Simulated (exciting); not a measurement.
# Core excitons at the I L₃ edge of KI

How far do the exchange and direct terms reshape the I L₃ edge of KI?

Program: exciting sodium. Level of theory: X-ray absorption, core-level Bethe-Salpeter equation, exchange and statically screened direct term, Tamm-Dancoff, all-electron LAPW+lo LDA. Results are calculated unless marked as measured.

## Step 1: Set-up

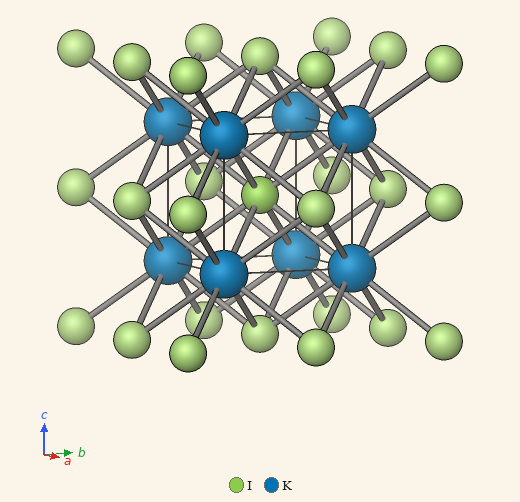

The cell as given, slightly off an axis (iodine green, potassium blue). Some periodic images of atoms are drawn too.

Coordinates:

```
I K
1.0
     4.29120    0.00000    0.00000
     0.00000    4.29120    0.00000
     0.00000    0.00000    4.29120
I K
1 1
Direct
  0.50000 0.50000 0.50000
  0.00000 0.00000 0.00000
```

Differences between curves are given as r.m.s. difference over r.m.s. height.

## Step 2: Ground state

The species files are the program's own, with muffin-tin radii set in the input.

Contents of input.xml:

```
<input>
  <title>KI</title>
  <structure speciespath="." autormt="false" epslat="1.0e-5">
    <crystal>
      <basevect>8.1091864328 0.0000000000 0.0000000000</basevect>
      <basevect>0.0000000000 8.1091864328 0.0000000000</basevect>
      <basevect>0.0000000000 0.0000000000 8.1091864328</basevect>
    </crystal>
    <species speciesfile="I.xml" rmt="2.300">
      <atom coord="0.5000000000 0.5000000000 0.5000000000"/>
    </species>
    <species speciesfile="K.xml" rmt="2.464">
      <atom coord="0.0000000000 0.0000000000 0.0000000000"/>
    </species>
  </structure>
  <groundstate do="fromscratch" xctype="LDA_PW" ngridk="3 3 3" rgkmax="7" gmaxvr="14" nempty="8" swidth="0.001" maxscl="100" epsengy="1e-5"/>
</input>
```

Run with:

```sh
OMP_NUM_THREADS=1 mpirun -n 4 exciting
```

Numbers of over 12 decimals in the logs are rounded to 6 here.

What it wrote:

```text
EXCITING SODIUM started
********************************************************************************
* Ground-state run starting from atomic densities                              *
********************************************************************************
+ Starting initialization                                                      +
[... lattice and species ...]
 Spin treatment                             :    spin-unpolarised
 Number of Bravais lattice symmetries       :      48
[...]
+ Self-consistent loop stopped                                                 +
 STATE.OUT is written
********************************************************************************
* Groundstate module stopped                                                   *
********************************************************************************
 Total time spent (seconds)                 :        19.55
- CAUTION! Warnings have been written in file WARNING.OUT !                    -
| EXCITING SODIUM stopped                                                      =
[key lines of the parts left out:]
Total energy                               :     -7713.99995288
Fermi energy                               :         0.09532562
```

Run time: 21 s. Hardware: 4 MPI ranks of Intel Xeon at 2.70GHz, shared host.

The warnings file holds hints only, no warning.

The mesh shows a gap of 3.11 eV. Core levels (Dirac, from the valence top):

```csv
atom,level,energy (eV)
I,2s1/2,-5079.1
I,2p1/2,-4767.4
I,2p3/2,-4469.0
I,3s1/2,-1018.9
I,3p1/2,-889.8
I,3p3/2,-833.7
I,3d3/2,-605.4
I,3d5/2,-593.5
I,4s1/2,-172.7
I,4p1/2,-127.6
I,4p3/2,-116.6
```

## Step 3: A richer basis for the empty states

Each species file gets more local orbitals, built from u and its energy derivative at 0.15 Ha and u at 0.9 Ha.

input.xml is that of step 2.

Contents of SPECIES.xml, added lines:

```
<lo l="L">  <!-- L = 0, 1, 2 -->
  <wf matchingOrder="0" trialEnergy="0.1500" searchE="false"/>
  <wf matchingOrder="1" trialEnergy="0.1500" searchE="false"/>
  <wf matchingOrder="0" trialEnergy="0.9000" searchE="false"/>
</lo>
```

Run with:

```sh
OMP_NUM_THREADS=1 mpirun -n 4 exciting
```

What it wrote:

```text
EXCITING SODIUM started
********************************************************************************
* Ground-state run starting from atomic densities                              *
********************************************************************************
+ Starting initialization                                                      +
[... lattice and species ...]
 Spin treatment                             :    spin-unpolarised
 Number of Bravais lattice symmetries       :      48
[...]
+ Self-consistent loop stopped                                                 +
 STATE.OUT is written
********************************************************************************
* Groundstate module stopped                                                   *
********************************************************************************
 Total time spent (seconds)                 :        20.49
- CAUTION! Warnings have been written in file WARNING.OUT !                    -
| EXCITING SODIUM stopped                                                      =
[key lines of the parts left out:]
Total energy                               :     -7714.00022059
Fermi energy                               :         0.09542331
```

Run time: 22 s. Hardware: 4 MPI ranks.

Against the first ground state the total energy moves by -4 meV an atom and the gap by 0.00 eV.

## Step 4: Screening, kernels and BSE for I atom 1

The absorber has 8 K at 3.72 Å (cubic, site symmetry m-3m).

input.xml: that of step 3 with these lines changed.

```diff
@@ -15,3 +15,19 @@
   </structure>
-  <groundstate do="fromscratch" xctype="LDA_PW" ngridk="3 3 3" rgkmax="7" gmaxvr="14" nempty="8" swidth="0.001" maxscl="100" epsengy="1e-5"/>
+  <groundstate do="skip" xctype="LDA_PW" ngridk="3 3 3" rgkmax="7" gmaxvr="14" nempty="8" swidth="0.001" maxscl="100" epsengy="1e-5"/>
+  <xs xstype="BSE" ngridk="3 3 3" ngridq="3 3 3" vkloff="0.097 0.273 0.493" rgkmax="7" nempty="37" gqmax="3" lmaxapwwf="5" lmaxemat="3" broad="0.05659" tevout="true">
+    <energywindow intv="163.906 165.523" points="439"/>
+    <screening screentype="full" nempty="60"/>
+    <BSE xas="true" xasspecies="1" xasatom="1" xasedge="L3" bsetype="singlet" nstlxas="1 33"/>
+    <qpointset>
+      <qpoint>0 0 0</qpoint>
+    </qpointset>
+    <plan>
+      <doonly task="xsgeneigvec"/>
+      <doonly task="writepmatxs"/>
+      <doonly task="scrgeneigvec"/>
+      <doonly task="scrwritepmat"/>
+      <doonly task="screen"/>
+      <doonly task="scrcoulint"/>
+    </plan>
+  </xs>
 </input>
```

Contents of input.xml for the exchange start (cutoff and plan only):

```
  gqmax="2"
  <plan>
    <doonly task="exccoulint"/>
  </plan>
```

Contents of input.xml for the last start (plan only):

```
  <plan>
    <doonly task="bse"/>
  </plan>
```

Run with:

```sh
OMP_NUM_THREADS=1 mpirun -n 4 exciting
OMP_NUM_THREADS=1 mpirun -n 4 exciting
OMP_NUM_THREADS=4 exciting
```

What it wrote:

```text
| EXCITING SODIUM started for task xsgeneigvec ( 301)                          =
One-shot GS runs for BSE calculations
One-shot GS runs for k+qmt/2 grids
Info(xsgeneigvec): Generating eigenvectors for Q-point      1
Info(xsgeneigvec): Generation of eigenvectors finished
| EXCITING SODIUM started for task writepmatxs ( 320)                          =
Info(writepmatxs): Momentum matrix elements finished
| EXCITING SODIUM started for task scrgeneigvec ( 401)                         =
One-shot GS runs for BSE calculations
One-shot GS runs for k+qmt/2 grids
[...]
Info(setup_bse_block): Setting up RR part of hamiltonian
Info(setup_bse_block): Singlet spin state
Info(bse): Diagonalizing RR Hamiltonian (TDA)
Info(bse): Invoking Lapack routine ZHEEVR
      3564 eigen solutions found in the interval:
         i1=       1 i2=    3564
Info(bse): Writing excition energies and oscillator strengths to text file.
Info(makespectrum_dist): Making spectrum using formula for coupling with time reversed AR basis.
Info(makespectrum_dist): Using formalism for vanishing momentum transfer.
Info(writederived): Writing quantities derived from the macroscopic dielectric function.
Info(bselauncher): Spectrum finished for iqmt=  1
Info(bselauncher): All done for BSE type singlet
```

Wall time 11 min (4 MPI ranks).

Wall time by task: xsgeneigvec 4.4 s, writepmatxs 6.2 s, scrgeneigvec 3.4 s, scrwritepmat 3.9 s, screen 23 s, scrcoulint 75 s, exccoulint 7.8 min, bse 64 s.

The I L₃ spectrum of I atom 1 (energy from the Kohn–Sham onset, core level to the lowest empty state found on the meshes used, 4472.10 eV; the ground-state mesh sets it, and the shifted mesh has its lowest transition 0.79 eV above it; Im ε scaled to the maximum of the singlet run; cut below the end of the band set):

```csv
E (eV),Im ε
-11.0,0.03
-10.0,0.03
-9.0,0.04
-8.0,0.05
-7.0,0.05
-6.0,0.07
-5.0,0.08
-4.0,0.11
-3.0,0.16
-2.0,0.24
-1.0,0.40
0.0,0.60
1.0,0.69
2.0,0.69
3.0,0.70
4.0,0.72
5.0,0.77
6.0,0.80
7.0,0.81
8.0,0.90
9.0,0.99
10.0,0.98
11.0,0.89
12.0,0.79
13.0,0.73
14.0,0.70
15.0,0.66
16.0,0.63
17.0,0.62
18.0,0.59
19.0,0.55
20.0,0.51
```

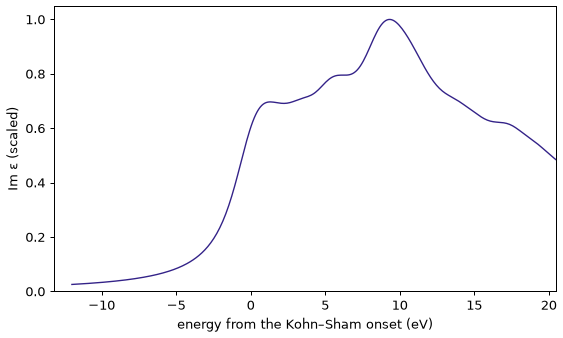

The I L₃ edge of I atom 1.

Maxima (height): 9.4 eV (1.00).

The Hamiltonian has 3564 rows. The lowest groups of eigenvalues and the brightest ones, on the scale above (the program counts from the shifted mesh's onset, 0.79 eV higher). Core spinors bring spin-forbidden partners, so dark means forbidden by spin or by symmetry, and the shifted mesh splits states that symmetry would keep together:

```csv
energy (eV),states within 10 meV,relative strength
-0.613,4,0.42
-0.265,4,0.47
-0.082,4,0.65
-0.001,4,0.056
0.018,4,0.84
0.299,4,0.23
0.496,4,0.59
0.876,8,0.88
8.436,4,1.00
8.508,8,0.59
9.274,4,0.86
```

## Step 5: Independent particles

input.xml: that of step 4 with these lines changed.

```diff
@@ -19,3 +19,3 @@
     <screening screentype="full" nempty="60"/>
-    <BSE xas="true" xasspecies="1" xasatom="1" xasedge="L3" bsetype="singlet" nstlxas="1 33"/>
+    <BSE xas="true" xasspecies="1" xasatom="1" xasedge="L3" bsetype="IP" nstlxas="1 33"/>
     <qpointset>
@@ -24,8 +24,3 @@
     <plan>
-      <doonly task="xsgeneigvec"/>
-      <doonly task="writepmatxs"/>
-      <doonly task="scrgeneigvec"/>
-      <doonly task="scrwritepmat"/>
-      <doonly task="screen"/>
-      <doonly task="scrcoulint"/>
+      <doonly task="bse"/>
     </plan>
```

Run with:

```sh
OMP_NUM_THREADS=4 exciting
```

What it wrote:

```text
| EXCITING SODIUM started for task bse ( 445)                                  =
Info(bselauncher): Init time:    0.927223
Info(bselauncher): Setting up and diagonalizing BSE Hamiltonian.
Info(bselauncher): Using momentum transfer vectors from list :   1 to  1
Info(bselauncher): Distributing qmt-points over   1 processes.
Info(bselauncher): BSE type: IP
Info(bselauncher): Momentum transfer list index: iqmt=  1
Info(bselauncher): Momentum transfer: vqmtl=   0.000   0.000   0.000
Info(bse): Inspecting occupations...
Info(setranges_modxs): Number of non-reduced k-points:       27
[...]
highest unoccupied state:  46
  Opening gap with a scissor of:      0.000/H      0.000/eV
Info(select_transitions): Number of participating transitions:    3564
Info(bse): Selecting transitions...
Info(bse):bsegap (eV):  4472.896063
Info(bse): IP requested, nothing much to do
Info(bse): Writing excition energies and oscillator strengths to text file.
Info(makespectrum_dist): Making spectrum using formula for coupling with time reversed AR basis.
Info(makespectrum_dist): Using formalism for vanishing momentum transfer.
Info(writederived): Writing quantities derived from the macroscopic dielectric function.
Info(bselauncher): Spectrum finished for iqmt=  1
Info(bselauncher): All done for BSE type IP
```

Elapsed: 3 s, on 4 threads.

Maxima (height): 12.4 eV (1.01). Against the singlet run the r.m.s. difference is 39 %. Moving the earlier curve by +4.3 eV leaves 15 %. The highest maximum lies at 12.4 eV (1.01), against 9.4 eV (1.00).

## Step 6: Exchange alone

input.xml: that of step 5 with these lines changed.

```diff
@@ -19,3 +19,3 @@
     <screening screentype="full" nempty="60"/>
-    <BSE xas="true" xasspecies="1" xasatom="1" xasedge="L3" bsetype="IP" nstlxas="1 33"/>
+    <BSE xas="true" xasspecies="1" xasatom="1" xasedge="L3" bsetype="RPA" nstlxas="1 33"/>
     <qpointset>
```

Run with:

```sh
OMP_NUM_THREADS=4 exciting
```

What it wrote:

```text
| EXCITING SODIUM started for task bse ( 445)                                  =
Info(bselauncher): Init time:    0.877395
Info(bselauncher): Setting up and diagonalizing BSE Hamiltonian.
Info(bselauncher): Using momentum transfer vectors from list :   1 to  1
Info(bselauncher): Distributing qmt-points over   1 processes.
Info(bselauncher): BSE type: RPA
Info(bselauncher): Momentum transfer list index: iqmt=  1
Info(bselauncher): Momentum transfer: vqmtl=   0.000   0.000   0.000
Info(bse): Inspecting occupations...
Info(setranges_modxs): Number of non-reduced k-points:       27
[...]
Info(setup_bse_block): Setting up RR part of hamiltonian
Info(setup_bse_block): Using RPA approximation
Info(bse): Diagonalizing RR Hamiltonian (TDA)
Info(bse): Invoking Lapack routine ZHEEVR
      3564 eigen solutions found in the interval:
         i1=       1 i2=    3564
Info(bse): Writing excition energies and oscillator strengths to text file.
Info(makespectrum_dist): Making spectrum using formula for coupling with time reversed AR basis.
Info(makespectrum_dist): Using formalism for vanishing momentum transfer.
Info(writederived): Writing quantities derived from the macroscopic dielectric function.
Info(bselauncher): Spectrum finished for iqmt=  1
Info(bselauncher): All done for BSE type RPA
```

Elapsed: 51 s, on 4 threads.

Maxima (height): 12.4 eV (1.01). The spectrum is that of the independent-particle run within 1 %.

## Step 7: Coarser mesh

Changed against the first singlet run: k mesh from 3×3×3 to 2×2×2.

input.xml: that of step 6 with these lines changed.

```diff
@@ -16,6 +16,6 @@
   <groundstate do="skip" xctype="LDA_PW" ngridk="3 3 3" rgkmax="7" gmaxvr="14" nempty="8" swidth="0.001" maxscl="100" epsengy="1e-5"/>
-  <xs xstype="BSE" ngridk="3 3 3" ngridq="3 3 3" vkloff="0.097 0.273 0.493" rgkmax="7" nempty="37" gqmax="3" lmaxapwwf="5" lmaxemat="3" broad="0.05659" tevout="true">
+  <xs xstype="BSE" ngridk="2 2 2" ngridq="2 2 2" vkloff="0.097 0.273 0.493" rgkmax="7" nempty="37" gqmax="3" lmaxapwwf="5" lmaxemat="3" broad="0.05659" tevout="true">
     <energywindow intv="163.906 165.523" points="439"/>
     <screening screentype="full" nempty="60"/>
-    <BSE xas="true" xasspecies="1" xasatom="1" xasedge="L3" bsetype="RPA" nstlxas="1 33"/>
+    <BSE xas="true" xasspecies="1" xasatom="1" xasedge="L3" bsetype="singlet" nstlxas="1 33"/>
     <qpointset>
@@ -24,3 +24,8 @@
     <plan>
-      <doonly task="bse"/>
+      <doonly task="xsgeneigvec"/>
+      <doonly task="writepmatxs"/>
+      <doonly task="scrgeneigvec"/>
+      <doonly task="scrwritepmat"/>
+      <doonly task="screen"/>
+      <doonly task="scrcoulint"/>
     </plan>
```

Contents of input.xml for the exchange start (cutoff and plan only):

```
  gqmax="2"
  <plan>
    <doonly task="exccoulint"/>
  </plan>
```

Contents of input.xml for the last start (plan only):

```
  <plan>
    <doonly task="bse"/>
  </plan>
```

Run with:

```sh
OMP_NUM_THREADS=1 mpirun -n 4 exciting
OMP_NUM_THREADS=1 mpirun -n 4 exciting
OMP_NUM_THREADS=4 exciting
```

What it wrote:

```text
| EXCITING SODIUM started for task xsgeneigvec ( 301)                          =
One-shot GS runs for BSE calculations
One-shot GS runs for k+qmt/2 grids
Info(xsgeneigvec): Generating eigenvectors for Q-point      1
Info(xsgeneigvec): Generation of eigenvectors finished
| EXCITING SODIUM started for task writepmatxs ( 320)                          =
Info(writepmatxs): Momentum matrix elements finished
| EXCITING SODIUM started for task scrgeneigvec ( 401)                         =
One-shot GS runs for BSE calculations
One-shot GS runs for k+qmt/2 grids
[...]
Info(setup_bse_block): Setting up RR part of hamiltonian
Info(setup_bse_block): Singlet spin state
Info(bse): Diagonalizing RR Hamiltonian (TDA)
Info(bse): Invoking Lapack routine ZHEEVR
      1056 eigen solutions found in the interval:
         i1=       1 i2=    1056
Info(bse): Writing excition energies and oscillator strengths to text file.
Info(makespectrum_dist): Making spectrum using formula for coupling with time reversed AR basis.
Info(makespectrum_dist): Using formalism for vanishing momentum transfer.
Info(writederived): Writing quantities derived from the macroscopic dielectric function.
Info(bselauncher): Spectrum finished for iqmt=  1
Info(bselauncher): All done for BSE type singlet
```

Wall time 3 min (4 MPI ranks).

Wall time by task: xsgeneigvec 4.2 s, writepmatxs 4.3 s, scrgeneigvec 2.3 s, scrwritepmat 3.6 s, screen 8.1 s, scrcoulint 12 s, exccoulint 2.2 min, bse 2.4 s.

These settings are cheaper. Against the singlet run the r.m.s. difference is 5 %. The first bright state moves from -0.61 to -0.66 eV. The lowest bare transition of this run lies at 1.43 eV, against 0.79. A coarse mesh samples few band energies, and it inflates the long-range part of the attraction.

```csv
E (eV),first run,this run
-11.0,0.03,0.03
-10.0,0.03,0.03
-9.0,0.04,0.04
-8.0,0.05,0.05
-7.0,0.05,0.06
-6.0,0.07,0.07
-5.0,0.08,0.09
-4.0,0.11,0.11
-3.0,0.16,0.16
-2.0,0.24,0.25
-1.0,0.40,0.42
0.0,0.60,0.61
1.0,0.69,0.68
2.0,0.69,0.70
3.0,0.70,0.72
4.0,0.72,0.75
5.0,0.77,0.78
6.0,0.80,0.78
7.0,0.81,0.81
8.0,0.90,0.89
9.0,0.99,0.97
10.0,0.98,0.97
11.0,0.89,0.89
12.0,0.79,0.79
13.0,0.73,0.73
14.0,0.70,0.76
15.0,0.66,0.75
16.0,0.63,0.66
17.0,0.62,0.59
18.0,0.59,0.54
19.0,0.55,0.50
20.0,0.51,0.50
```

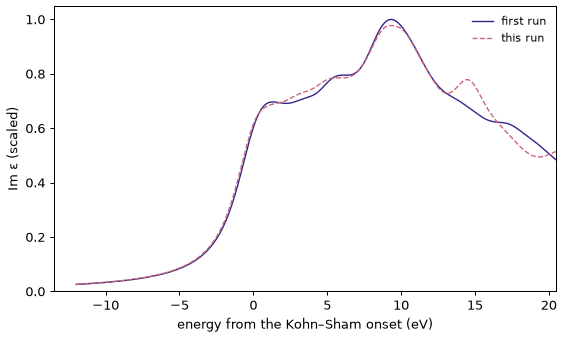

This run beside the first singlet run.

## Step 8: The levels of theory side by side

```csv
level,curve passes 0.15 (eV),highest maximum (eV),its height
IP,0.1,12.4,1.01
RPA,0.1,12.4,1.01
singlet,-3.1,9.4,1.00
```

```csv
E (eV),IP,RPA,singlet
-11.0,0.02,0.02,0.03
-10.0,0.02,0.02,0.03
-9.0,0.02,0.02,0.04
-8.0,0.03,0.03,0.05
-7.0,0.03,0.03,0.05
-6.0,0.03,0.03,0.07
-5.0,0.04,0.04,0.08
-4.0,0.05,0.05,0.11
-3.0,0.06,0.06,0.16
-2.0,0.07,0.07,0.24
-1.0,0.10,0.10,0.40
0.0,0.14,0.14,0.60
1.0,0.22,0.22,0.69
2.0,0.32,0.32,0.69
3.0,0.40,0.40,0.70
4.0,0.45,0.45,0.72
5.0,0.49,0.49,0.77
6.0,0.54,0.54,0.80
7.0,0.61,0.61,0.81
8.0,0.64,0.64,0.90
9.0,0.69,0.69,0.99
10.0,0.81,0.81,0.98
11.0,0.93,0.93,0.89
12.0,1.01,1.01,0.79
13.0,0.99,0.99,0.73
14.0,0.92,0.92,0.70
15.0,0.89,0.89,0.66
16.0,0.86,0.86,0.63
17.0,0.84,0.84,0.62
18.0,0.82,0.82,0.59
19.0,0.82,0.82,0.55
20.0,0.79,0.79,0.51
```

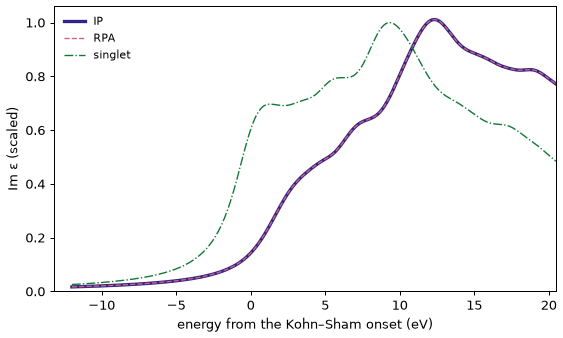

The spectrum at each level.

## Step 9: Results

| Item | Value |
| --- | --- |
| absorber and edge | I L₃, atom 1 |
| surroundings | 8 K at 3.72 Å (cubic, site symmetry m-3m) |
| first bright state | -0.61 eV from the Kohn–Sham onset, on this mesh |
| highest maximum | 9.4 eV |
| cost of the BSE run | 11 min on 4 MPI ranks of Intel Xeon at 2.70GHz, shared host; the last task ran on as many threads |

Is a core exciton bound? Yes on this mesh: the first bright state (over 5 % of the brightest) lies at -0.61 eV from the Kohn–Sham onset and at -1.41 eV from the lowest bare transition of its own mesh. Exchange alone changes the independent-particle spectrum by 0.0 % r.m.s. With 27 k points the binding energies are rough, and fine structure above the first lines is partly noise of the mesh. Exchange and the short-range direct term aren't converged in the kernel cutoff. The zero comes from the unshifted 3×3×3 ground-state mesh; it is exact only where the band minimum lies on that mesh. The conduction states carry no spin here, so the exchange coupling to the spinor core hole is only partly held. This core level is treated alone, with no coupling to its spin–orbit partner. The Kohn–Sham onset, 4472 eV, is no photon energy (tabulated edge of the element: 4557 eV): the scale needs a rigid shift. Bands and screening come from semilocal DFT, whose small gap overscreens. Vibrations and energy-dependent lifetimes are left out. The structure is a Materials Project entry, computed there, and may be a hypothetical form.

[Banner, clock and machine lines of the logs are left out without a mark of their own.]

[Logs are printed without paths, hosts, clocks, repeated set-up lines and the standing remarks that a program may print on its own settings, such as how far it seeks lower states.]

[Hosts, paths, dates, database ids (printed as entryN), source tags and the programs' standing remarks are cut or masked in the printed files.]
